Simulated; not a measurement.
**Bands, cutoff and cost in G0W0 for ZrO2 (P2_1/c)**

How do accuracy and time trade against each other in G0W0 on ZrO2 (P2_1/c)?

Main program and level: unnamed code; G0W0 on LDA, plane waves, PAW.

## (1) The starting structure

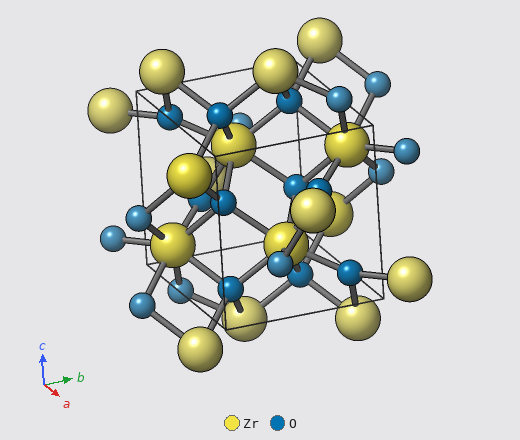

Start, viewed slightly off an axis; zirconium yellow, oxygen blue. Some periodic images of atoms are drawn too.

The cell and positions come from the Crystallography Open Database and are kept as given unless a step says otherwise.

## (2) 473 empty bands, screening to 130 eV

Now the one-shot GW correction: screening in the RPA, then the self-energy of the levels asked for. This step takes hard PAW files.

The input, input.yaml:

```yaml
crystal:
  lattice:
    - [5.1487, 0.0, 0.0]
    - [0.0, 5.2023, 0.0]
    - [-0.8477618041, 0.0, 5.2551587544]
  atoms:
    - { symbol: Zr, position: [0.2762, 0.0397, 0.209] }
    - { symbol: Zr, position: [0.7238, 0.5397, 0.291] }
    - { symbol: Zr, position: [0.7238, 0.9603, 0.791] }
    - { symbol: Zr, position: [0.2762, 0.4603, 0.709] }
    - { symbol: O, position: [0.449, 0.7559, 0.4792] }
    - { symbol: O, position: [0.551, 0.2559, 0.0208] }
    - { symbol: O, position: [0.551, 0.2441, 0.5208] }
    - { symbol: O, position: [0.449, 0.7441, 0.9792] }
    - { symbol: O, position: [0.0694, 0.3315, 0.3463] }
    - { symbol: O, position: [0.9306, 0.8315, 0.1537] }
    - { symbol: O, position: [0.9306, 0.6685, 0.6537] }
    - { symbol: O, position: [0.0694, 0.1685, 0.8463] }
kpoints:
  mp_grid: { grid: [4, 4, 4] }
hamiltonian:
  xc: lda
  pseudopotentials: { kind: paw, source: dft }
scf:
  occupations: { method: fixed }
gw:
  n_empty_bands: 473
  ecut_chi: 130.0
  qp_bands: [v4, c4]
  qp_kpoints: band_edges
  screening: { model: contour_deformation }
```

Launch:

```console
> dft run input.yaml --threads 32 --pin off --max-ram 129024MiB --backend cuda --events-out ev --progress --plain --runs-dir out --devices 1 --max-vram 157GiB  # rebuilt from the run's record
```

Numbers of over 12 decimals in the logs are rounded to 6 here.

Log:

```text
GPUs: using 1 of 1 available (devices: 1).
Engine: dft, aarch64-unknown-linux-gnu
Pseudopotentials: kind: paw
Pseudopotential: Zr, paw, valence charge 12, recommended cutoff 420 eV (normal), Zr.paw
Pseudopotential: O, paw, valence charge 6, recommended cutoff 930 eV (normal), O.paw
Functional definition: SPW92
  exchange = slater_x
  correlation = pw_c
[...]
Crystal: 12 atoms, lattice volume = 140.760 Å³
Basis set: ecut = 930 eV, 9099 PW (Γ)
Bands: 60, of which v1, the nominal top of the filled ones, is band 48 counted from 1 (47 counted from 0)
Symmetry: 4 space group operations
Space group: P21/c (ITA 14), of the structure as read, at distance tolerance 5.2e-5 Å
k-points: 30 of 64
Non-local potential: Zr, projectors of the file, l = 0: 3, l = 1: 3, l = 2: 3, l = 3: 2
Non-local potential: O, projectors of the file, l = 0: 2, l = 1: 2, l = 2: 1
PAW form: soft (Blöchl's): semilocal exchange-correlation on the pseudo side does not see the compensation charge
PAW frozen core: Zr, regenerated for the run's functional, and the local potential with it (the file was generated under x = pbe(κ = 0.804, μ = 0.219515), c = pbe(β = 0.066725))
PAW frozen core: O, regenerated for the run's functional, and the local potential with it (the file was generated under x = pbe(κ = 0.804, μ = 0.219515), c = pbe(β = 0.066725))
PAW one-centre angular grid: Zr, 590 points (default); XC on 64 Gauss nodes
PAW one-centre angular grid: O, 110 points (default); XC on 64 Gauss nodes
Initial density: superposition of atomic densities (chi_scale 0.1, normalization cell, long waves kept (reshape's long-wave potential 0.02 eV rms))
Initial wavefunctions: pseudopotential atomic-orbital guess
[...]
Functional: x = slater, c = lda
SCF iter   1: F=—  HF=-20778.100298 eV  |F-HF|=—  |Δ(HF+E_count)|=         —  Δρ=5.31e-2  dr2=3.58e0  ethr=3.10e-3  ⟨swp⟩=3.3  Hψ=5070  notcnv=0  defer=255
preconditioner: auto → Resta (q_TF=auto, 2.560 Å⁻¹)  ε∞=4.1  [insulator: Δε(μ)=3.510 eV  Ē_g=16.695 eV  n_scr=34 (ndim 8)  ℏωp=29.4 eV  f_vac=0.000  ε∞_Penn≈4.1]
SCF iter   2: F=—  HF=-20777.319818 eV  |F-HF|=—  |Δ(HF+E_count)|=   7.80e-1  Δρ=3.10e-2  dr2=1.11e0  ethr=3.10e-3  ⟨swp⟩=2.8  Hψ=2983  notcnv=0  defer=244
SCF iter   3: F=—  HF=-20777.102100 eV  |F-HF|=—  |Δ(HF+E_count)|=   2.18e-1  Δρ=1.73e-2  dr2=4.23e-1  ethr=1.16e-3  ⟨swp⟩=3.1  Hψ=2893  notcnv=0  defer=287
SCF iter   4: F=—  HF=-20777.013806 eV  |F-HF|=—  |Δ(HF+E_count)|=   8.83e-2  Δρ=3.88e-3  dr2=1.65e-2  ethr=4.41e-4  ⟨swp⟩=2.0  Hψ=2958  notcnv=0  defer=299
SCF iter   5: F=—  HF=-20777.013628 eV  |F-HF|=—  |Δ(HF+E_count)|=   1.78e-4  Δρ=2.00e-3  dr2=4.70e-3  ethr=1.72e-5  ⟨swp⟩=2.3  Hψ=2772  notcnv=0  defer=300
SCF iter   6: F=—  HF=-20777.012791 eV  |F-HF|=—  |Δ(HF+E_count)|=   8.37e-4  Δρ=5.77e-4  dr2=4.79e-4  ethr=4.89e-6  ⟨swp⟩=2.0  Hψ=2577  notcnv=0  defer=300
SCF iter   7: F=—  HF=-20777.012857 eV  |F-HF|=—  |Δ(HF+E_count)|=   6.52e-5  Δρ=1.51e-4  dr2=2.30e-5  ethr=4.99e-7  ⟨swp⟩=2.0  Hψ=2275  notcnv=0  defer=265
SCF iter   8: F=—  HF=-20777.012856 eV  |F-HF|=—  |Δ(HF+E_count)|=   5.29e-7  Δρ=3.32e-5  dr2=1.41e-6  ethr=2.39e-8  ⟨swp⟩=2.6  Hψ=3200  notcnv=0  defer=243
SCF iter   9: F=-20777.012856 eV  HF=-20777.012856 eV  |F-HF|=3.55e-9  |Δ(HF+E_count)|=   5.76e-8  Δρ=4.67e-6  dr2=3.00e-8  ethr=1.04e-10  ⟨swp⟩=11.5  Hψ=8485  notcnv=0
SCF 1 converged in 9 iterations: F = -20777.012856 eV  dr2 = 3.00e-8
  greatest PAW one-centre occupation: 0.955 electrons in one spin orbital (limit 2), on the Zr atom at site 3 (counted from 0), in its partial waves of l = 0
[...]
NSCF: frozen V_eff on 30 k-points, pencils in batches of 32, up to order 240
the band table was solved once the SCF had ended and its energy, with any forces and stress, was formed, with the checks that follow a solve (6689 applications of the Hamiltonian). They found nothing against the state; the energy, forces and stress were not computed again (output.eigenvalues in the input reference)
[...]
NSCF: frozen V_eff on 30 k-points
G₀W₀ screening: q 1/30
[... further progress lines ...]
[...]
NSCF: frozen V_eff on 1 k-points
[...]
NSCF: frozen V_eff on 1 k-points
SCF converged after 9 iterations
[...]
21    52     14.7419   -11.8187    -5.2851   -18.4199  0.7892    16.0798    16.0579  root
    22    45      9.2329   -25.9000     4.5281   -20.8974  0.7565     8.7556     8.7585  root
    22    46      9.2564   -25.6884     4.4683   -20.7802  0.7535     8.8140     8.8165  root
    22    47      9.4931   -25.7220     4.4878   -20.8054  0.7512     9.0619     9.0643  root
    22    48      9.9756   -25.6932     4.5059   -20.7761  0.7483     9.5623     9.5644  root
    22    49     13.6779   -11.1196    -4.9464   -17.2966  0.8018    14.9242    14.9086  root
    22    50     14.1995   -11.1060    -5.2535   -17.6440  0.7969    15.5031    15.4839  root
    22    51     14.6609   -11.4491    -5.2851   -18.0344  0.7942    15.9814    15.9611  root
    22    52     14.8236   -11.4008    -5.4742   -18.2048  0.7911    16.1763    16.1533  root
    23    45      9.1191   -25.4528     4.4877   -20.4988  0.7543     8.6500     8.6528  root
    23    46      9.1191   -25.4528     4.4877   -20.4988  0.7543     8.6500     8.6528  root
    23    47      9.5877   -25.4921     4.4969   -20.5545  0.7493     9.1443     9.1469  root
    23    48      9.5877   -25.4921     4.4969   -20.5545  0.7493     9.1443     9.1469  root
    23    49     13.8242   -11.0171    -5.0737   -17.3419  0.8007    15.0921    15.0752  root
    23    50     13.8242   -11.0171    -5.0737   -17.3419  0.8007    15.0921    15.0752  root
    23    51     14.8917   -11.8890    -5.2559   -18.4620  0.7905    16.2303    16.2087  root
    23    52     14.8917   -11.8890    -5.2559   -18.4620  0.7905    16.2303    16.2087  root
    24    45      9.2035   -25.3870     4.4756   -20.4616  0.7503     8.7509     8.7536  root
    24    46      9.4052   -25.8741     4.4404   -21.0084  0.7558     8.9777     8.9799  root
    24    47      9.4612   -25.5475     4.4575   -20.6457  0.7519     9.0143     9.0169  root
    24    48      9.7177   -25.1835     4.4807   -20.2713  0.7462     9.2837     9.2862  root
    24    49     13.9199   -11.5283    -4.8606   -17.6155  0.7981    15.1623    15.1464  root
    24    50     14.1503   -11.1232    -5.1190   -17.5030  0.7999    15.4285    15.4110  root
    24    51     14.6612   -11.3400    -5.3493   -17.9944  0.7934    15.9874    15.9663  root
[...]
29    45      9.0511   -25.4324     4.3833   -20.6000  0.7550     8.5993     8.6020  root
    29    46      9.0511   -25.4324     4.3833   -20.6000  0.7550     8.5993     8.6020  root
    29    47      9.3629   -25.7630     4.4932   -20.8209  0.7536     8.9115     8.9141  root
    29    48      9.3629   -25.7630     4.4932   -20.8209  0.7536     8.9115     8.9141  root
    29    49     14.0544   -11.0745    -5.0121   -17.3205  0.7987    15.3051    15.2883  root
    29    50     14.0544   -11.0745    -5.0121   -17.3205  0.7987    15.3051    15.2883  root
    29    51     14.6009   -10.9031    -5.3312   -17.5182  0.7974    15.9045    15.8848  root
    29    52     14.6009   -10.9031    -5.3312   -17.5182  0.7974    15.9045    15.8848  root
```

Elapsed: 38 s, on 1 × NVIDIA GB200 with 32 threads of Arm Neoverse V2, shared host; peak memory 5.9 GiB; 2.7 min of CPU time.

This step gave:

```
bands summed                                 : 521
RPA ε∞ on this mesh (eigenvalues)            : 4.860, 5.305, 5.325
plane waves in the screening matrix          : 465
q-points in the mesh                         : 64
G0W0 gap on the mesh                         : 5.189 eV
k of the valence top                         : 0, 0, 0
k of the conduction bottom                   : -0.5, 0, 0
starting gap on the mesh                     : 3.555 eV
Z at the valence top                         : 0.7468
Z at the conduction bottom                   : 0.8030
least direct G0W0 gap on the computed points : 5.267 eV
```

The gap on the mesh goes from 3.56 eV to 5.19 eV, a correction of +1.63 eV. Between the two edge states, bare exchange in place of the xc potential would open the gap by 11.11 eV, and correlation takes back 9.48 eV.

## (3) 972 empty bands, screening to 210 eV

Another rung: the empty bands reach about as high as the screening cutoff, so the two stay in balance.

input.yaml: that of step 2 with these lines changed.

```diff
@@ -26,4 +26,4 @@
 gw:
-  n_empty_bands: 473
-  ecut_chi: 130.0
+  n_empty_bands: 972
+  ecut_chi: 210.0
   qp_bands: [v4, c4]
```

Log:

```text
GPUs: using 1 of 1 available (devices: 1).
[...]
Crystal: 12 atoms, lattice volume = 140.760 Å³
Basis set: ecut = 930 eV, 9099 PW (Γ)
Bands: 60, of which v1, the nominal top of the filled ones, is band 48 counted from 1 (47 counted from 0)
[... 1 set-up line as in the run before ...]
[...]
k-points: 30 of 64
[...]
SCF iter   1: F=—  HF=-20778.100298 eV  |F-HF|=—  |Δ(HF+E_count)|=         —  Δρ=5.31e-2  dr2=3.58e0  ethr=3.10e-3  ⟨swp⟩=3.3  Hψ=5070  notcnv=0  defer=255
[...]
SCF iter   9: F=-20777.012856 eV  HF=-20777.012856 eV  |F-HF|=3.55e-9  |Δ(HF+E_count)|=   5.76e-8  Δρ=4.67e-6  dr2=3.00e-8  ethr=1.04e-10  ⟨swp⟩=11.5  Hψ=8485  notcnv=0
SCF 1 converged in 9 iterations: F = -20777.012856 eV  dr2 = 3.00e-8
[...]
NSCF: frozen V_eff on 30 k-points, pencils in batches of 32, up to order 240
[...]
NSCF: frozen V_eff on 30 k-points
G₀W₀ screening: q 1/30
[... further progress lines ...]
[...]
SCF converged after 9 iterations
[...]
21    52     14.7419   -11.8187    -5.4697   -18.4199  0.7874    15.8893    15.8734  root
    22    45      9.2329   -25.9000     4.2639   -20.8974  0.7531     8.4872     8.4943  root
    22    46      9.2564   -25.6884     4.2093   -20.7802  0.7497     8.5510     8.5575  root
    22    47      9.4931   -25.7220     4.2270   -20.8054  0.7472     8.7970     8.8035  root
    22    48      9.9756   -25.6932     4.2445   -20.7761  0.7439     9.2970     9.3031  root
    22    49     13.6779   -11.1196    -5.1138   -17.2966  0.8004    14.7526    14.7411  root
    22    50     14.1995   -11.1060    -5.4221   -17.6440  0.7954    15.3296    15.3153  root
    22    51     14.6609   -11.4491    -5.4605   -18.0344  0.7926    15.8006    15.7857  root
[...]
29    49     14.0544   -11.0745    -5.1805   -17.3205  0.7972    15.1323    15.1200  root
    29    50     14.0544   -11.0745    -5.1805   -17.3205  0.7972    15.1323    15.1200  root
    29    51     14.6009   -10.9031    -5.4960   -17.5182  0.7959    15.7347    15.7200  root
    29    52     14.6009   -10.9031    -5.4960   -17.5182  0.7959    15.7347    15.7200  root
```

Run time: 100 s. Hardware: 1 × NVIDIA GB200 with 32 threads; peak memory 9.9 GiB.

Numbers from this step:

- bands summed: 1020
- RPA ε∞ on this mesh (eigenvalues): 4.845, 5.288, 5.304
- plane waves in the screening matrix: 973
- q-points in the mesh: 64
- G0W0 gap on the mesh: 5.285 eV
- k of the valence top: 0, 0, 0
- k of the conduction bottom: -0.5, 0, 0
- starting gap on the mesh: 3.555 eV
- Z at the valence top: 0.7423
- Z at the conduction bottom: 0.8016
- least direct G0W0 gap on the computed points: 5.359 eV

Against the run with 4×4×4 mesh, 473 empty bands, screening to 130 eV, hard PAW files, the gap moves by +0.10 eV.

## (4) 1916 empty bands, screening to 330 eV

input.yaml: that of step 3 with these lines changed.

```diff
@@ -26,4 +26,4 @@
 gw:
-  n_empty_bands: 972
-  ecut_chi: 210.0
+  n_empty_bands: 1916
+  ecut_chi: 330.0
   qp_bands: [v4, c4]
```

Log:

```text
GPUs: using 1 of 1 available (devices: 1).
[...]
Crystal: 12 atoms, lattice volume = 140.760 Å³
Basis set: ecut = 930 eV, 9099 PW (Γ)
Bands: 60, of which v1, the nominal top of the filled ones, is band 48 counted from 1 (47 counted from 0)
[... 1 set-up line as in the run before ...]
[...]
k-points: 30 of 64
[...]
22    50     14.1995   -11.1060    -5.5392   -17.6440  0.7947    15.2094    15.1981  root
    22    51     14.6609   -11.4491    -5.5839   -18.0344  0.7918    15.6739    15.6623  root
[...]
29    49     14.0544   -11.0745    -5.2983   -17.3205  0.7964    15.0117    15.0021  root
    29    50     14.0544   -11.0745    -5.2983   -17.3205  0.7964    15.0117    15.0021  root
    29    51     14.6009   -10.9031    -5.6102   -17.5182  0.7952    15.6175    15.6058  root
    29    52     14.6009   -10.9031    -5.6102   -17.5182  0.7952    15.6175    15.6058  root
[key lines of the parts left out:]
SCF converged after 9 iterations
```

The job ended after 5 min (1 × NVIDIA GB200 with 32 threads; peak memory 26 GiB).

Numbers from this step:

```yaml
bands_summed: 1964
rpa_eps_infinity_on_this_mesh_eigenvalues: 4.839, 5.281, 5.298
plane_waves_in_the_screening_matrix: 1897
g0w0_gap_on_the_mesh: 5.363 eV
k_of_the_valence_top: 0, 0, 0
k_of_the_conduction_bottom: -0.5, 0, 0
starting_gap_on_the_mesh: 3.555 eV
least_direct_g0w0_gap_on_the_computed_points: 5.434 eV
```

Against the run with 4×4×4 mesh, 972 empty bands, screening to 210 eV, hard PAW files, the gap moves by +0.08 eV.

## (5) Changing the k mesh: 6×6×6 mesh, 473 empty bands, screening to 130 eV, hard PAW files

Only the mesh changes. It samples the long-range screening, which converges on its own terms. Bands and cutoff differ from the step before, so it is read against an earlier run that matches them.

input.yaml: that of step 4 with these lines changed.

```diff
@@ -19,3 +19,3 @@
 kpoints:
-  mp_grid: { grid: [4, 4, 4] }
+  mp_grid: { grid: [6, 6, 6] }
 hamiltonian:
@@ -26,4 +26,4 @@
 gw:
-  n_empty_bands: 1916
-  ecut_chi: 330.0
+  n_empty_bands: 473
+  ecut_chi: 130.0
   qp_bands: [v4, c4]
```

Log:

```text
GPUs: using 1 of 1 available (devices: 1).
[...]
Crystal: 12 atoms, lattice volume = 140.760 Å³
Basis set: ecut = 930 eV, 9099 PW (Γ)
Bands: 60, of which v1, the nominal top of the filled ones, is band 48 counted from 1 (47 counted from 0)
[... 1 set-up line as in the run before ...]
[...]
k-points: 80 of 216
[...]
72    50     14.1447   -11.2764    -5.0397   -17.5697  0.7996    15.4154    15.3984  root
    72    51     14.6280   -11.3409    -5.3168   -17.9570  0.7938    15.9480    15.9273  root
[...]
79    49     14.0544   -11.0807    -5.0053   -17.3205  0.7988    15.3057    15.2889  root
    79    50     14.0544   -11.0807    -5.0053   -17.3205  0.7988    15.3057    15.2889  root
    79    51     14.6010   -10.9105    -5.3233   -17.5182  0.7976    15.9050    15.8853  root
    79    52     14.6010   -10.9105    -5.3233   -17.5182  0.7976    15.9050    15.8853  root
[key lines of the parts left out:]
SCF converged after 9 iterations
```

The job ended after 5.5 min (1 × NVIDIA GB200 with 32 threads; peak memory 11 GiB).

Numbers from this step:

```
bands summed                                 : 521
RPA ε∞ on this mesh (eigenvalues)            : 4.859, 5.303, 5.324
plane waves in the screening matrix          : 465
G0W0 gap on the mesh                         : 5.188 eV
k of the valence top                         : 0, 0, 0
k of the conduction bottom                   : -0.5, 0, 0
starting gap on the mesh                     : 3.555 eV
least direct G0W0 gap on the computed points : 5.260 eV
```

Against the run with 4×4×4 mesh, 473 empty bands, screening to 130 eV, hard PAW files, the gap moves by −0.0002 eV.

## (6) Side by side

Times are wall times on 1 × NVIDIA GB200 with 32 threads of Arm Neoverse V2, shared host, good to a factor of about two.

| mesh | files | frequency | bands summed | cutoff (eV) | start (eV) | G0W0 (eV) | time | host memory (GiB) |
| --- | --- | --- | --- | --- | --- | --- | --- | --- |
| 4×4×4 | hard PAW | contour deformation | 521 | 130 | 3.555 | 5.189 | 38 s | 5.9 |
| 4×4×4 | hard PAW | contour deformation | 1020 | 210 | 3.555 | 5.285 | 100 s | 9.9 |
| 4×4×4 | hard PAW | contour deformation | 1964 | 330 | 3.555 | 5.363 | 5 min | 26 |
| 6×6×6 | hard PAW | contour deformation | 521 | 130 | 3.555 | 5.188 | 5.5 min | 11 |

How the two edges are built up, in eV (the quasiparticle level is the starting level plus Σx plus Σc less Vxc):

| run | edge | start | Σx | Σc | Vxc | Z | QP |
| --- | --- | --- | --- | --- | --- | --- | --- |
| 521 bands | valence top | 10.07 | -25.64 | 4.52 | -20.72 | 0.75 | 9.66 |
| 521 bands | conduction bottom | 13.62 | -10.99 | -4.96 | -17.18 | 0.80 | 14.85 |
| 1020 bands | valence top | 10.07 | -25.64 | 4.26 | -20.72 | 0.74 | 9.40 |
| 1020 bands | conduction bottom | 13.62 | -10.99 | -5.12 | -17.18 | 0.80 | 14.69 |
| 1964 bands | valence top | 10.07 | -25.64 | 4.07 | -20.72 | 0.74 | 9.21 |
| 1964 bands | conduction bottom | 13.62 | -10.99 | -5.24 | -17.18 | 0.80 | 14.57 |

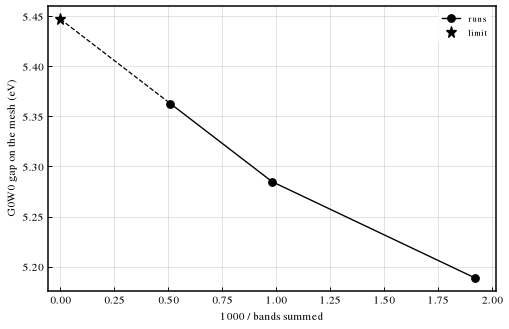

The gap against one over the number of bands; the dashed line carries the two highest rungs to the limit.

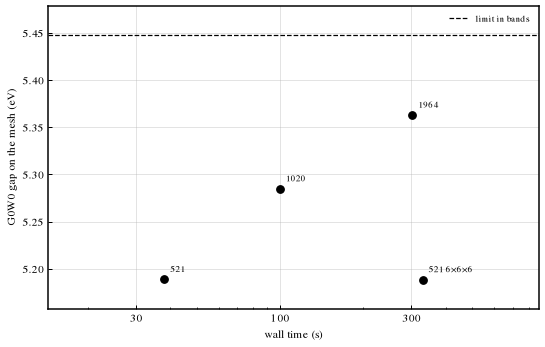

Result against wall time.

## (7) Summary of results

```yaml
521_bands_130_ev: 5.189 eV
1020_bands_210_ev: 5.285 eV
1964_bands_330_ev: 5.363 eV
estimated_limit_in_bands_and_cutoff: 5.45 eV
mesh_and_start: 4×4×4, LDA
```

A line in one over the bands through the two highest rungs gives 5.45 eV, +0.08 eV from the top rung; the pair below gives 5.39 eV, so the estimate is still climbing. The rungs stand 0.26 eV (521 bands), 0.16 eV (1020 bands) and 0.08 eV (1964 bands) from it. From 521 to 1964 bands the gap moves by +0.17 eV while the time grows 8.0-fold. Σc changes by −0.45 eV at the valence top and −0.28 eV at the conduction bottom, so the levels themselves move more than the gap between them. On the 6×6×6 mesh in place of 4×4×4 the gap differs by −0.0002 eV, of which +0.00 eV is already in the start. The cheapest rung within 0.1 eV of this estimate is that with 1964 bands (5 min). Gaps are over the mesh's points; an edge off the mesh would be missed. The many-body steps are scalar-relativistic: spin-orbit coupling is not in them.

[Paths, hosts, dates, memory and timing lines, banners, echoed tables and standing remarks are left out of the program output.]

[Logs are printed without paths, hosts, clocks, repeated set-up lines and the standing remarks that a program may print on its own settings, such as how far it seeks lower states.]

[Runs of the session that timed out or met a known fault of the program may be left out.]

[Cells called generated may have been cut or substituted from an entry of the Crystallography Open Database or the Materials Project.]

[Hosts, paths, dates, database ids (printed as entryN), source tags and the programs' standing remarks are cut or masked in the printed files.]
